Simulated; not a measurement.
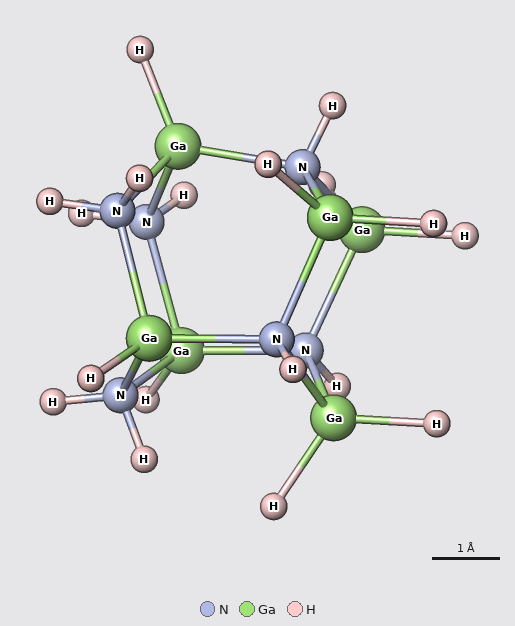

The input geometry (ball-and-stick view, seen at a tilt). Sticks mark near contacts.

**Run report: Ga₆N₆H₁₈ (charge −1), single-point calculation**

System: Ga₆N₆H₁₈ (Ga6N6 wurtzite hole sphere), charge −1, multiplicity 2.
Method: UKS B3LYP/STO-3G.

The geometry comes from this level: PBE-D4/def2-SVP.

**Input**
```yaml
crystal:
  periodic: [false, false, false]
  atoms:
    - {symbol: N, position_ang: [-0.002638, -1.808370, -1.602752]}
    - {symbol: Ga, position_ang: [-1.734127, -1.000995, -0.969247]}
    - {symbol: Ga, position_ang: [0.002371, -1.959114, 1.663740]}
    - {symbol: N, position_ang: [-1.553483, -0.896504, 0.948390]}
    - {symbol: N, position_ang: [-1.566469, 0.901863, -1.603562]}
    - {symbol: Ga, position_ang: [-1.696093, 0.982388, 1.663106]}
    - {symbol: Ga, position_ang: [1.730941, -1.001173, -0.974853]}
    - {symbol: N, position_ang: [1.556226, -0.897046, 0.943334]}
    - {symbol: N, position_ang: [1.561702, 0.901797, -1.608424]}
    - {symbol: Ga, position_ang: [-0.001357, 1.999836, -0.974135]}
    - {symbol: Ga, position_ang: [1.701458, 0.981673, 1.658006]}
    - {symbol: N, position_ang: [0.001761, 1.795627, 0.943927]}
    - {symbol: H, position_ang: [-0.001986, -2.753281, -1.176342]}
    - {symbol: H, position_ang: [-0.004345, -1.967672, -2.620222]}
    - {symbol: H, position_ang: [-2.971785, -1.715318, -1.637874]}
    - {symbol: H, position_ang: [0.000675, -3.350441, 0.842196]}
    - {symbol: H, position_ang: [0.004965, -1.953861, 3.241286]}
    - {symbol: H, position_ang: [-2.379164, -1.373320, 1.345817]}
    - {symbol: H, position_ang: [-1.703304, 0.979216, -2.621375]}
    - {symbol: H, position_ang: [-2.385178, 1.375358, -1.179145]}
    - {symbol: H, position_ang: [-2.900571, 1.676831, 0.839841]}
    - {symbol: H, position_ang: [-1.692355, 0.982714, 3.240662]}
    - {symbol: H, position_ang: [2.966468, -1.715415, -1.647500]}
    - {symbol: H, position_ang: [2.383056, -1.374077, 1.338108]}
    - {symbol: H, position_ang: [1.695402, 0.979210, -2.626647]}
    - {symbol: H, position_ang: [2.381816, 1.375105, -1.186525]}
    - {symbol: H, position_ang: [-0.002416, 3.427403, -1.645831]}
    - {symbol: H, position_ang: [1.702065, 0.981578, 3.235578]}
    - {symbol: H, position_ang: [2.903802, 1.675872, 0.831472]}
    - {symbol: H, position_ang: [0.002592, 2.750116, 1.338928]}
basis:
  gaussian: {orbitals: STO-3G}
total_charge: -1
magnetization: {spin_polarized: true, initial_magnetization: 1}
hamiltonian: {xc: {name: B3LYP}}
```

Machine: 2 CPU threads, shared host.

Launch command:
```bash
dft run in.yaml --threads 2 --pin off --events-out ev --progress --plain --max-ram 32768MiB --backend cuda --devices 0, --max-vram 18GiB
```

**Output**
```
Functional definition: B3LYP
  name "B3LYP"
  cite "Stephens, Devlin, Chabalowski & Frisch, J. Phys. Chem. 98, 11623 (1994) doi:10.1021/j100096a001"
  cite "Becke, Phys. Rev. A 38, 3098 (1988) doi:10.1103/PhysRevA.38.3098"
  cite "Lee, Yang & Parr, Phys. Rev. B 37, 785 (1988) doi:10.1103/PhysRevB.37.785"
  cite "Vosko, Wilk & Nusair, Can. J. Phys. 58, 1200 (1980) doi:10.1139/p80-159"
  parameter a0 = 0.2
  parameter ax = 0.72
  parameter ac = 0.81
  exchange = (1 - a0 - ax)*slater_x + ax*b88_x + a0*exact_x
  correlation = (1 - ac)*vwn_rpa_c + ac*lyp_c
1833 factors; integrals over basis functions are off by at most 8.3e-5 eV
mean field evaluation 1: about -313966.0002 eV, gradient 8.6e2 eV
mean field evaluation 2: about -318199.7757 eV, gradient 1.7e2 eV
mean field evaluation 4: about -315971.7095 eV, gradient 3.0e2 eV
mean field evaluation 8: about -319657.5415 eV, gradient 6.8e1 eV
mean field evaluation 16: about -319693.7760 eV, gradient 1.6e-1 eV
mean field evaluation 32: about -319693.4827 eV, gradient 1.7e0 eV
mean field -319693.77017359 eV, -11748.5293576592 hartree, gradient 2.9e-5 eV, S^2 0.756177; 6 other end points of the search recorded, 0 dependent functions left out
reference -319693.77050252 eV, -11748.5293697469 hartree; 124, 123 occupied and 32, 33 virtual orbitals, 1833 factors
Total energy: -319693.77050252 eV, -11748.5293697469 hartree
```

**Key numbers**

- outcome: converged
- total energy: −319693.7705 eV
- ⟨S²⟩: 0.756
- SCF solution under orbital rotations: stable
- wall time: 4.3 s (CPU time 6.4 s)
- peak memory: 0.9 GiB

Hardware: one NVIDIA H100 GPU, with 2 threads of AMD EPYC 7R13. The machine and GPU were shared, and the program was a development build.
